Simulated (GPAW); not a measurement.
Consider CuI (Cmcm).

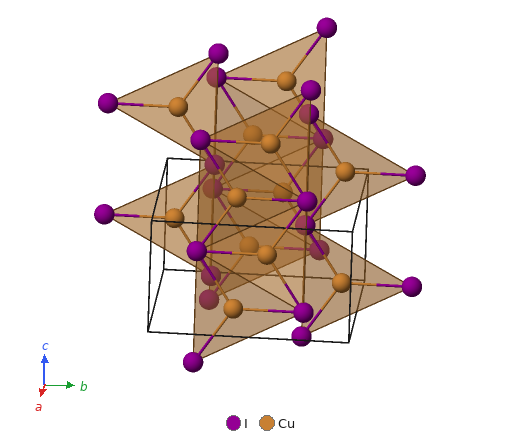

The structure (iodine purple, copper orange). 1×1×2 conventional cells are drawn. Some periodic images of atoms are drawn too.

```xyz
4
Lattice="3.7332 -3.7111 0.0000 3.7332 3.7111 0.0000 0.0000 0.0000 4.3070" Properties=species:S:1:pos:R:3 pbc="T T T"
I     3.7332    2.0043    1.0767
I     3.7332   -2.0043    3.2302
Cu    3.7332   -0.5905    1.0767
Cu    3.7332    0.5905    3.2302
```

Absorber: atom 3, with 2 Cu at 2.46 Å, 2 I at 2.58 Å and 1 I at 2.59 Å (5-fold, site symmetry m2m). Method: GPAW, LDA, full core hole (charged cell), 8-atom cell with 6.8 Å between holes, 3×3×3 k points, dipole transitions, Gaussian full width 1.55 eV up to 4 eV, rising linearly to 3.5 eV at 25 eV.

**Question.** What does the Cu K edge look like?

Main maxima up to 30 eV above the zero (height): 3.8 eV (1.33), 7.2 eV (1.13), 10.4 eV (1.16), 16.6 eV (1.02), 22.6 eV (1.08) and 29.8 eV (1.02). A K edge sees empty p states on the absorber. The total-energy difference plus the lowest empty eigenvalue puts the zero at 8991.98 eV. One term is added: -29.79 eV, since the hole is spin-paired here and a spin-polarised one costs that much less in the free atom (computed apart). The photon energy is then 8962.19 eV. The tabulated edge of the element is 8979 eV. The functional and the charged cell's background leave an error in such absolute values: in the free atom LDA prices this hole 18.3 eV below PBE (computed apart), and PBE is itself good to a few eV.

The Cu K spectrum (energy from the lowest empty level; intensity scaled to a mean of 1 over the first 20 eV; polarised curves are means over the symmetry-equivalent atoms):

| E (eV) | isotropic | ε ∥ x | ε ∥ y | ε ∥ z |
| --- | --- | --- | --- | --- |
| -2.0 | 0.00 | 0.00 | 0.00 | 0.00 |
| -0.5 | 0.01 | 0.02 | 0.00 | 0.00 |
| 1.0 | 0.49 | 1.09 | 0.15 | 0.23 |
| 2.5 | 1.26 | 2.46 | 0.62 | 0.70 |
| 4.0 | 1.32 | 1.01 | 1.48 | 1.47 |
| 5.5 | 0.90 | 0.64 | 1.30 | 0.76 |
| 7.0 | 1.12 | 0.97 | 1.47 | 0.91 |
| 8.5 | 1.01 | 0.97 | 1.01 | 1.03 |
| 10.0 | 1.14 | 0.99 | 1.10 | 1.34 |
| 11.5 | 1.06 | 1.04 | 0.95 | 1.19 |
| 13.0 | 0.95 | 0.94 | 0.92 | 0.99 |
| 14.5 | 0.98 | 0.85 | 1.08 | 1.02 |
| 16.0 | 1.02 | 1.00 | 1.07 | 0.98 |
| 17.5 | 1.00 | 1.12 | 0.94 | 0.95 |
| 19.0 | 0.88 | 0.93 | 0.77 | 0.95 |
| 20.5 | 0.85 | 0.82 | 0.78 | 0.96 |
| 22.0 | 1.04 | 1.02 | 0.98 | 1.12 |
| 23.5 | 1.02 | 1.04 | 1.00 | 1.03 |
| 25.0 | 0.81 | 0.82 | 0.82 | 0.78 |
| 26.5 | 0.75 | 0.72 | 0.76 | 0.77 |
| 28.0 | 0.89 | 0.86 | 0.90 | 0.92 |
| 29.5 | 1.01 | 1.03 | 1.04 | 0.97 |
| 31.0 | 0.95 | 1.02 | 0.94 | 0.87 |

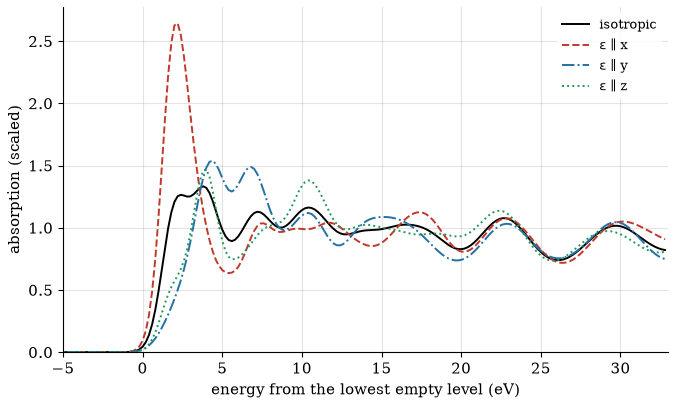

The Cu K edge.

The script folds with a Gaussian, whereas the core hole's own line is a Lorentzian, so the onset is too steep and the first peak too high. The mesh is coarse (0.40 Å⁻¹ between points), so small maxima may be mesh ripples. The structure is a computed Materials Project entry and may be a hypothetical form.

Run times and hardware (GPAW, LDA, CuI, cutoff 430 eV), all on 4 MPI ranks of Intel Xeon Platinum 8375C at 2.90GHz (Ice Lake), shared host:

| run | atoms | k-mesh | spectrum's k-mesh | empty bands | core hole | wall time |
| --- | --- | --- | --- | --- | --- | --- |
| SCF | 4 | 5×5×6 | – | – | – | 14 s |
| core-level spectrum | 8 | 3×3×3 | 3×3×3 | 145 | FCH | 53 s |

[Banner, clock and machine lines of the logs are left out without a mark of their own.]

[Logs are printed without paths, hosts, clocks, repeated set-up lines and the standing remarks that a program may print on its own settings, such as how far it seeks lower states.]

[Hosts, paths, dates, database ids (printed as entryN), source tags and the programs' standing remarks are cut or masked in the printed files.]

[Lists of maxima count a maximum above −3 eV only where it reaches 4 % of the highest in the window and stands out from its surroundings by 2 % of it (1.5 % where it reaches 55 %); shoulders and weaker maxima are passed over, and of the rest the first, up to two pre-edge ones and the few strongest are named.]
